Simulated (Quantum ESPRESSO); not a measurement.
# YbSe: parallel and opposed starts

Aim: find out which collinear order of YbSe costs least.

Calculated with Quantum ESPRESSO 7.5; PBE with U = 3.6 eV on Yb f (atomic projectors); plane waves with SSSP 1.3 efficiency PBE potentials, no spin-orbit coupling.

The database entry behind the starting cell is an old determination (1939), so it need not match the best structure at ambient conditions.

## (1) The starting structure

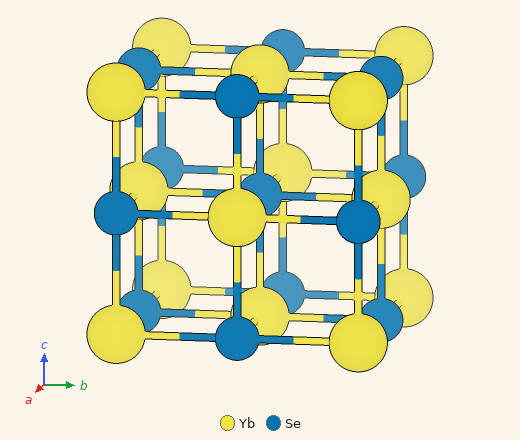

The cell as given, slightly off an axis (ytterbium yellow, selenium blue). This picture shows the conventional cell, with its axes. Some periodic images of atoms are drawn too.

The cell comes from the Crystallography Open Database.

## (2) Start 1: ferro +

The signs are those of the starting moments on the seeded atoms, the atoms that are given a moment.

Contents of pw.in:

```
&CONTROL
  calculation = 'scf'
  prefix = 'pwscf'
  outdir = './tmp'
  pseudo_dir = './pseudo'
  disk_io = 'nowf'
/
&SYSTEM
  ibrav = 0
  celldm(1) = 8
  nat = 2
  ntyp = 2
  ecutwfc = 50
  ecutrho = 400
  nbnd = 22
  occupations = 'smearing'
  smearing = 'fd'
  degauss = 0.00999582
  nspin = 2
  starting_magnetization(1) = 0.0417
  starting_magnetization(2) = 0
/
&ELECTRONS
  conv_thr = 4d-09
  electron_maxstep = 150
  mixing_beta = 0.3
/
ATOMIC_SPECIES
Yb    173.0540 Yb.paw.z_24.atompaw.wentzcovitch.v1.2.upf
Se     78.9710 Se_pbe_v1.uspp.F.UPF
CELL_PARAMETERS alat
   0.0000000000000    0.6929389483237    0.6929389483237
   0.6929389483237    0.0000000000000    0.6929389483237
   0.6929389483237    0.6929389483237    0.0000000000000
ATOMIC_POSITIONS crystal
Yb      0.0000000000    0.0000000000    0.0000000000
Se      0.5000000000    0.5000000000    0.5000000000
K_POINTS automatic
6 6 6 0 0 0
HUBBARD {atomic}
U Yb-4f 3.6000
```

Launch:

```sh
> OMP_NUM_THREADS=1 mpirun -n 2 pw.x -nk 2 -in pw.in > pw.out
```

Output:

```text
Program PWSCF v.7.5 starts

     file Yb.paw.z_24.atompaw.wentzcovitch.v1.2.upf: wavefunction(s)  6S 0P 5D 0D 4F 0F renormalized
     Message from routine setup:
     using ibrav=0 with symmetry is DISCOURAGED, use correct ibrav instead

     K-points division:     npool     =       2
     Subspace diagonalization in iterative solution of the eigenvalue problem:

     G-vector sticks info
     --------------------
     sticks:   dense  smooth     PW     G-vecs:    dense   smooth      PW
     Sum        1675     847    253                45863    16361    2733

     Using Slab Decomposition

     bravais-lattice index     =            0
     lattice parameter (alat)  =       8.0000  a.u.
     unit-cell volume          =     340.7100 (a.u.)^3
     number of atoms/cell      =            2
     number of atomic types    =            2
     number of electrons       =        30.00
     number of Kohn-Sham states=           22
     kinetic-energy cutoff     =      50.0000  Ry
     charge density cutoff     =     400.0000  Ry
     scf convergence threshold =      4.0E-09
     mixing beta               =       0.3000
     number of iterations used =            8  plain     mixing
     Exchange-correlation= SLA  PW   PBE  PBE
                           (   1   4   3   4   0   0   0)
     Hubbard projectors: atomic
     Hubbard parameters of DFT+U (Dudarev formulation) in eV:
     U(Yb-4f) =  3.6000

     Internal variables: lda_plus_u =T, lda_plus_u_kind = 0

     Internal variables: orbital_resolved =F, hub_pot_fix =F, apply_U = F

     celldm(1)=   8.000000  celldm(2)=   0.000000  celldm(3)=   0.000000
     celldm(4)=   0.000000  celldm(5)=   0.000000  celldm(6)=   0.000000

     crystal axes: (cart. coord. in units of alat)
               a(1) = (   0.000000   0.692939   0.692939 )
               a(2) = (   0.692939   0.000000   0.692939 )
               a(3) = (   0.692939   0.692939   0.000000 )

     reciprocal axes: (cart. coord. in units 2 pi/alat)
               b(1) = ( -0.721564  0.721564  0.721564 )
               b(2) = (  0.721564 -0.721564  0.721564 )
               b(3) = (  0.721564  0.721564 -0.721564 )

     PseudoPot. # 1 for Yb read from file:
     Yb.paw.z_24.atompaw.wentzcovitch.v1.2.upf
     Pseudo is Projector augmented-wave + core cor, Zval = 24.0
     Generated using ATOMPAW code
     Shape of augmentation charge: BESSEL
     Using radial grid of 1117 points,  8 beta functions with:
                l(1) =   0
                l(2) =   0
                l(3) =   1
                l(4) =   1
                l(5) =   2
                l(6) =   2
                l(7) =   3
                l(8) =   3
     Q(r) pseudized with 0 coefficients

     PseudoPot. # 2 for Se read from file:
     Se_pbe_v1.uspp.F.UPF
     Pseudo is Ultrasoft + core correction, Zval =  6.0
     Generated by new atomic code, or converted to UPF format
     Using radial grid of  877 points,  6 beta functions with:
                l(1) =   0
                l(2) =   0
                l(3) =   1
                l(4) =   1
                l(5) =   2
                l(6) =   2
     Q(r) pseudized with  8 coefficients,  rinner =    1.300   1.300   1.300
                                                       1.300   1.300

     atomic species   valence    mass     pseudopotential
     Yb               24.00   173.05400     Yb( 1.00)
     Se                6.00    78.97100     Se( 1.00)

     Starting magnetic structure
     atomic species   magnetization
     Yb              0.042
     Se              0.000

     48 Sym. Ops., with inversion, found

   Cartesian axes

     site n.     atom                  positions (alat units)
         1        Yb     tau(   1) = (   0.0000000   0.0000000   0.0000000  )
         2        Se     tau(   2) = (   0.6929389   0.6929389   0.6929389  )

     number of k points=    16  Fermi-Dirac smearing, width (Ry)=  0.0100
                       cart. coord. in units 2pi/alat
        k(    1) = (   0.0000000   0.0000000   0.0000000), wk =   0.0046296
        k(    2) = (   0.1202607   0.1202607  -0.1202607), wk =   0.0370370
        k(    3) = (   0.2405214   0.2405214  -0.2405214), wk =   0.0370370
        k(    4) = (  -0.3607821  -0.3607821   0.3607821), wk =   0.0185185
        k(    5) = (   0.2405214  -0.0000000   0.0000000), wk =   0.0277778
        [... 11 further k-points ...]

     Dense  grid:    45863 G-vectors     FFT dimensions: (  50,  50,  50)

     Smooth grid:    16361 G-vectors     FFT dimensions: (  36,  36,  36)

     Generating pointlists ...
     new r_m :   0.2858 (alat units)  2.2867 (a.u.) for type    1
     new r_m :   0.2858 (alat units)  2.2867 (a.u.) for type    2

     Initial potential from superposition of free atoms

     starting charge      29.9959, renormalised to      30.0000

     STARTING HUBBARD OCCUPATIONS:

     =================== HUBBARD OCCUPATIONS ===================
     ------------------------ ATOM    1 ------------------------
     Tr[ns(  1)] (up, down, total) =   7.00000  6.00000 13.00000
     Atomic magnetic moment for atom   1 =   1.00000
     [... lines left out ...]
     Number of occupied Hubbard levels =   13.0000

     Atomic wfc used for Hubbard projectors are NOT orthogonalized

     Starting wfcs are   36 randomized atomic wfcs
     Checking if some PAW data can be deallocated...

     Self-consistent Calculation

     iteration #  1     ecut=    50.00 Ry     beta= 0.30
     Davidson diagonalization with overlap
     ethr =  1.00E-02,  avg # of iterations =  6.4

     =================== HUBBARD OCCUPATIONS ===================
     ------------------------ ATOM    1 ------------------------
     Tr[ns(  1)] (up, down, total) =   7.01187  7.01107 14.02295
     Atomic magnetic moment for atom   1 =   0.00080
     [... lines left out ...]
     Number of occupied Hubbard levels =   14.0229

     total energy              =   -1054.82801654 Ry
     estimated scf accuracy    <       0.37059812 Ry

     total magnetization       =     0.00 Bohr mag/cell
     absolute magnetization    =     0.04 Bohr mag/cell

     iteration #  2     ecut=    50.00 Ry     beta= 0.30
     Davidson diagonalization with overlap
     ethr =  1.24E-03,  avg # of iterations =  2.3

     total energy              =   -1054.95111137 Ry
     estimated scf accuracy    <       0.03907768 Ry

     total magnetization       =     0.13 Bohr mag/cell
     absolute magnetization    =     0.16 Bohr mag/cell

     iteration #  3     ecut=    50.00 Ry     beta= 0.30
     Davidson diagonalization with overlap
     ethr =  1.30E-04,  avg # of iterations =  3.0

     total energy              =   -1054.96237010 Ry
     estimated scf accuracy    <       0.02169516 Ry

     total magnetization       =     0.01 Bohr mag/cell
     absolute magnetization    =     0.04 Bohr mag/cell

     [... further iterations left out ...]

     iteration # 12     ecut=    50.00 Ry     beta= 0.30
     Davidson diagonalization with overlap
     ethr =  3.71E-08,  avg # of iterations =  2.3

     total energy              =   -1054.96888140 Ry
     estimated scf accuracy    <       0.00000647 Ry

     total magnetization       =     0.00 Bohr mag/cell
     absolute magnetization    =     0.00 Bohr mag/cell

     iteration # 13     ecut=    50.00 Ry     beta= 0.30
     Davidson diagonalization with overlap
     ethr =  2.16E-08,  avg # of iterations =  2.5

     total energy              =   -1054.96888304 Ry
     estimated scf accuracy    <       0.00000017 Ry

     total magnetization       =     0.00 Bohr mag/cell
     absolute magnetization    =     0.00 Bohr mag/cell

     iteration # 14     ecut=    50.00 Ry     beta= 0.30
     Davidson diagonalization with overlap
     ethr =  5.73E-10,  avg # of iterations =  7.0

     total energy              =   -1054.96888334 Ry
     estimated scf accuracy    <          6.3E-09 Ry

     total magnetization       =     0.00 Bohr mag/cell
     absolute magnetization    =     0.00 Bohr mag/cell

     iteration # 15     ecut=    50.00 Ry     beta= 0.30
     Davidson diagonalization with overlap
     ethr =  2.09E-11,  avg # of iterations =  6.7

     Magnetic moment per site  (integrated on atomic sphere of radius R)
     atom   1 (R=0.286)  charge= 21.9166  magn=  0.0000
     atom   2 (R=0.286)  charge=  4.9468  magn=  0.0000

     End of self-consistent calculation

     =================== HUBBARD OCCUPATIONS ===================
     ------------------------ ATOM    1 ------------------------
     Tr[ns(  1)] (up, down, total) =   6.93029  6.93027 13.86056
     Atomic magnetic moment for atom   1 =   0.00002
     [... lines left out ...]
     Number of occupied Hubbard levels =   13.8606

     [... lines left out ...]
     the Fermi energy is    11.7147 ev

!    total energy              =   -1054.96888334 Ry
     estimated scf accuracy    <          3.1E-09 Ry
     smearing contrib. (-TS)   =      -0.00293110 Ry
     internal energy E=F+TS    =   -1054.96595224 Ry

     The total energy is F=E-TS. E is the sum of the following terms:
     one-electron contribution =    -405.10819203 Ry
     hartree contribution      =     185.72549050 Ry
     xc contribution           =     -68.30753830 Ry
     ewald contribution        =    -281.39010909 Ry
     Hubbard energy            =       0.01825518 Ry
     one-center paw contrib.   =    -485.90385851 Ry

     total magnetization       =     0.00 Bohr mag/cell
     absolute magnetization    =     0.00 Bohr mag/cell

     convergence has been achieved in  15 iterations

=------------------------------------------------------------------------------=
   JOB DONE.
=------------------------------------------------------------------------------=
```

Wall time 65 s (2 MPI ranks of Arm Neoverse V1, shared host); peak memory 0.59 GiB; 2.2 min of CPU time.

The spin moment in the atom's sphere vanishes on all atoms.

Numbers from this step:

- smearing term TS: 0.03988 eV
- magnetization: 0 μB
- absolute magnetization: 0 μB
- final state: non-magnetic

## (3) Run 2, typed as antiferro q=(0,1/2,1/2) +−

This order needs a doubled cell of 4 atoms. The wavevector q is in fractions of the reciprocal vectors of the crystal's primitive cell, as the cells of these inputs are built from it; moments change sign between cells as cos(2π q·R).

Contents of pw.in:

```
&CONTROL
  calculation = 'scf'
  prefix = 'pwscf'
  outdir = './tmp'
  pseudo_dir = './pseudo'
  disk_io = 'nowf'
/
&SYSTEM
  ibrav = 0
  celldm(1) = 8
  nat = 4
  ntyp = 3
  ecutwfc = 50
  ecutrho = 400
  nbnd = 39
  occupations = 'smearing'
  smearing = 'fd'
  degauss = 0.00999582
  nspin = 2
  starting_magnetization(1) = 0.0417
  starting_magnetization(2) = -0.0417
  starting_magnetization(3) = 0
/
&ELECTRONS
  conv_thr = 8d-09
  electron_maxstep = 150
  mixing_beta = 0.3
/
ATOMIC_SPECIES
Yb1   173.0540 Yb.paw.z_24.atompaw.wentzcovitch.v1.2.upf
Yb2   173.0540 Yb.paw.z_24.atompaw.wentzcovitch.v1.2.upf
Se     78.9710 Se_pbe_v1.uspp.F.UPF
CELL_PARAMETERS alat
   0.0000000000000    0.6929389483237    0.6929389483237
   1.3858778966474    0.0000000000000    1.3858778966474
   1.3858778966474    0.6929389483237    0.6929389483237
ATOMIC_POSITIONS crystal
Yb1     0.0000000000    0.0000000000    0.0000000000
Yb2     0.0000000000    0.5000000000    0.0000000000
Se      0.5000000000    0.0000000000    0.5000000000
Se      0.5000000000    0.5000000000    0.5000000000
K_POINTS automatic
6 3 6 0 0 0
HUBBARD {atomic}
U Yb1-4f 3.6000
U Yb2-4f 3.6000
```

Output:

```text
[banner, memory and clock lines left out]
Program PWSCF v.7.5 starts

     file Yb.paw.z_24.atompaw.wentzcovitch.v1.2.upf: wavefunction(s)  6S 0P 5D 0D 4F 0F renormalized
     file Yb.paw.z_24.atompaw.wentzcovitch.v1.2.upf: wavefunction(s)  6S 0P 5D 0D 4F 0F renormalized
     Message from routine setup:
     using ibrav=0 with symmetry is DISCOURAGED, use correct ibrav instead

     bravais-lattice index     =            0
     lattice parameter (alat)  =       8.0000  a.u.
     unit-cell volume          =     681.4200 (a.u.)^3
     number of atoms/cell      =            4
     number of atomic types    =            3
     number of electrons       =        60.00
     number of Kohn-Sham states=           39
     kinetic-energy cutoff     =      50.0000  Ry
     charge density cutoff     =     400.0000  Ry
     scf convergence threshold =      8.0E-09
     mixing beta               =       0.3000
     number of iterations used =            8  plain     mixing
     Exchange-correlation= SLA  PW   PBE  PBE
                           (   1   4   3   4   0   0   0)
     Hubbard projectors: atomic
     Hubbard parameters of DFT+U (Dudarev formulation) in eV:
     U(Yb1-4f) =  3.6000
     U(Yb2-4f) =  3.6000

     Internal variables: lda_plus_u =T, lda_plus_u_kind = 0

     Internal variables: orbital_resolved =F, hub_pot_fix =F, apply_U = F

     celldm(1)=   8.000000  celldm(2)=   0.000000  celldm(3)=   0.000000
     celldm(4)=   0.000000  celldm(5)=   0.000000  celldm(6)=   0.000000

     crystal axes: (cart. coord. in units of alat)
               a(1) = (   0.000000   0.692939   0.692939 )
               a(2) = (   1.385878   0.000000   1.385878 )
               a(3) = (   1.385878   0.692939   0.692939 )

     reciprocal axes: (cart. coord. in units 2 pi/alat)
               b(1) = ( -0.721564  0.721564  0.721564 )
               b(2) = ( -0.000000 -0.721564  0.721564 )
               b(3) = (  0.721564  0.721564 -0.721564 )

     PseudoPot. # 1 for Yb read from file:
     Yb.paw.z_24.atompaw.wentzcovitch.v1.2.upf
     Pseudo is Projector augmented-wave + core cor, Zval = 24.0

     PseudoPot. # 2 for Yb read from file:
     Yb.paw.z_24.atompaw.wentzcovitch.v1.2.upf
     Pseudo is Projector augmented-wave + core cor, Zval = 24.0

     PseudoPot. # 3 for Se read from file:
     Se_pbe_v1.uspp.F.UPF
     Pseudo is Ultrasoft + core correction, Zval =  6.0

     atomic species   valence    mass     pseudopotential
     Yb1              24.00   173.05400     Yb( 1.00)
     Yb2              24.00   173.05400     Yb( 1.00)
     Se                6.00    78.97100     Se( 1.00)

     Starting magnetic structure
     atomic species   magnetization
     Yb1             0.042
     Yb2            -0.042
     Se              0.000

     16 Sym. Ops., with inversion, found

   Cartesian axes

     site n.     atom                  positions (alat units)
         1        Yb1    tau(   1) = (   0.0000000   0.0000000   0.0000000  )
         2        Yb2    tau(   2) = (   0.6929389   0.0000000   0.6929389  )
         3        Se     tau(   3) = (   0.6929389   0.6929389   0.6929389  )
         4        Se     tau(   4) = (   1.3858779   0.6929389   1.3858779  )

     number of k points=    20  Fermi-Dirac smearing, width (Ry)=  0.0100
                       cart. coord. in units 2pi/alat
        k(    1) = (   0.0000000   0.0000000   0.0000000), wk =   0.0092593
        k(    2) = (   0.1202607   0.1202607  -0.1202607), wk =   0.0740741
        k(    3) = (   0.2405214   0.2405214  -0.2405214), wk =   0.0740741
        k(    4) = (  -0.3607821  -0.3607821   0.3607821), wk =   0.0185185
        k(    5) = (  -0.0000000  -0.2405214   0.2405214), wk =   0.0370370
        [... 15 further k-points ...]

     Dense  grid:    91947 G-vectors     FFT dimensions: (  50, 100,  90)

     Smooth grid:    32613 G-vectors     FFT dimensions: (  36,  72,  64)

     Generating pointlists ...
     new r_m :   0.2858 (alat units)  2.2867 (a.u.) for type    1
     new r_m :   0.2858 (alat units)  2.2867 (a.u.) for type    2
     new r_m :   0.2858 (alat units)  2.2867 (a.u.) for type    3

     Initial potential from superposition of free atoms

     starting charge      59.9918, renormalised to      60.0000

     STARTING HUBBARD OCCUPATIONS:

     =================== HUBBARD OCCUPATIONS ===================
     ------------------------ ATOM    1 ------------------------
     Tr[ns(  1)] (up, down, total) =   7.00000  6.00000 13.00000
     Atomic magnetic moment for atom   1 =   1.00000
     [... lines left out ...]
     ------------------------ ATOM    2 ------------------------
     Tr[ns(  2)] (up, down, total) =   6.00000  7.00000 13.00000
     Atomic magnetic moment for atom   2 =  -1.00000
     [... lines left out ...]
     Number of occupied Hubbard levels =   26.0000

     Atomic wfc used for Hubbard projectors are NOT orthogonalized

     Starting wfcs are   72 randomized atomic wfcs
     Checking if some PAW data can be deallocated...

     Self-consistent Calculation

     iteration #  1     ecut=    50.00 Ry     beta= 0.30
     Davidson diagonalization with overlap
     ethr =  1.00E-02,  avg # of iterations =  2.6

     =================== HUBBARD OCCUPATIONS ===================
     ------------------------ ATOM    1 ------------------------
     Tr[ns(  1)] (up, down, total) =   7.01210  7.01129 14.02339
     Atomic magnetic moment for atom   1 =   0.00081
     [... lines left out ...]
     ------------------------ ATOM    2 ------------------------
     Tr[ns(  2)] (up, down, total) =   7.01064  7.01176 14.02240
     Atomic magnetic moment for atom   2 =  -0.00112
     [... lines left out ...]
     Number of occupied Hubbard levels =   28.0458

     total energy              =   -2109.65675961 Ry
     estimated scf accuracy    <       0.72525073 Ry

     total magnetization       =     0.00 Bohr mag/cell
     absolute magnetization    =     0.07 Bohr mag/cell

     iteration #  2     ecut=    50.00 Ry     beta= 0.30
     Davidson diagonalization with overlap
     ethr =  1.21E-03,  avg # of iterations =  2.6

     total energy              =   -2109.90319853 Ry
     estimated scf accuracy    <       0.06849443 Ry

     total magnetization       =    -0.04 Bohr mag/cell
     absolute magnetization    =     0.33 Bohr mag/cell

     [... further iterations left out ...]

     iteration # 17     ecut=    50.00 Ry     beta= 0.30
     Davidson diagonalization with overlap
     ethr =  9.65E-11,  avg # of iterations =  3.9

     total energy              =   -2109.93776665 Ry
     estimated scf accuracy    <       0.00000002 Ry

     total magnetization       =     0.00 Bohr mag/cell
     absolute magnetization    =     0.00 Bohr mag/cell

     iteration # 18     ecut=    50.00 Ry     beta= 0.30
     Davidson diagonalization with overlap
     ethr =  3.00E-11,  avg # of iterations =  4.5

     Magnetic moment per site  (integrated on atomic sphere of radius R)
     atom   1 (R=0.286)  charge= 21.9166  magn=  0.0000
     atom   2 (R=0.286)  charge= 21.9166  magn=  0.0000
     atom   3 (R=0.286)  charge=  4.9469  magn= -0.0000
     atom   4 (R=0.286)  charge=  4.9469  magn=  0.0000

     End of self-consistent calculation

     =================== HUBBARD OCCUPATIONS ===================
     ------------------------ ATOM    1 ------------------------
     Tr[ns(  1)] (up, down, total) =   6.93027  6.93026 13.86053
     Atomic magnetic moment for atom   1 =   0.00001
     [... lines left out ...]
     ------------------------ ATOM    2 ------------------------
     Tr[ns(  2)] (up, down, total) =   6.93028  6.93027 13.86055
     Atomic magnetic moment for atom   2 =   0.00001
     [... lines left out ...]
     Number of occupied Hubbard levels =   27.7211

     [... lines left out ...]
     the Fermi energy is    11.7147 ev

!    total energy              =   -2109.93776665 Ry
     estimated scf accuracy    <          3.6E-10 Ry
     smearing contrib. (-TS)   =      -0.00586334 Ry
     internal energy E=F+TS    =   -2109.93190332 Ry

     The total energy is F=E-TS. E is the sum of the following terms:
     one-electron contribution =    -810.21418689 Ry
     hartree contribution      =     371.44979081 Ry
     xc contribution           =    -136.61496542 Ry
     ewald contribution        =    -562.78021818 Ry
     Hubbard energy            =       0.03651661 Ry
     one-center paw contrib.   =    -971.80884024 Ry

     total magnetization       =     0.00 Bohr mag/cell
     absolute magnetization    =     0.00 Bohr mag/cell

     convergence has been achieved in  18 iterations
```

Wall time 5.2 min (2 MPI ranks); peak memory 1.2 GiB; 10 min of CPU time.

The spin moment in the atom's sphere vanishes on all atoms.

Numbers from this step:

* smearing term TS: 0.07977 eV
* magnetization: 0 μB
* absolute magnetization: 0 μB
* final state: non-magnetic

(Part 1 of 2 ends here.)

[Logs and program files are shortened in this print: banners, set-up blocks, solver, clock and traceback lines can be left out without a mark of their own.]

[Logs are printed without paths, hosts, clocks, repeated set-up lines and the standing remarks that a program may print on its own settings, such as how far it seeks lower states.]

[Hosts, paths, dates, database ids (printed as entryN), source tags and the programs' standing remarks are cut or masked in the printed files.]

[Where a cell is said to come from a database of computed structures, the database is the Materials Project.]
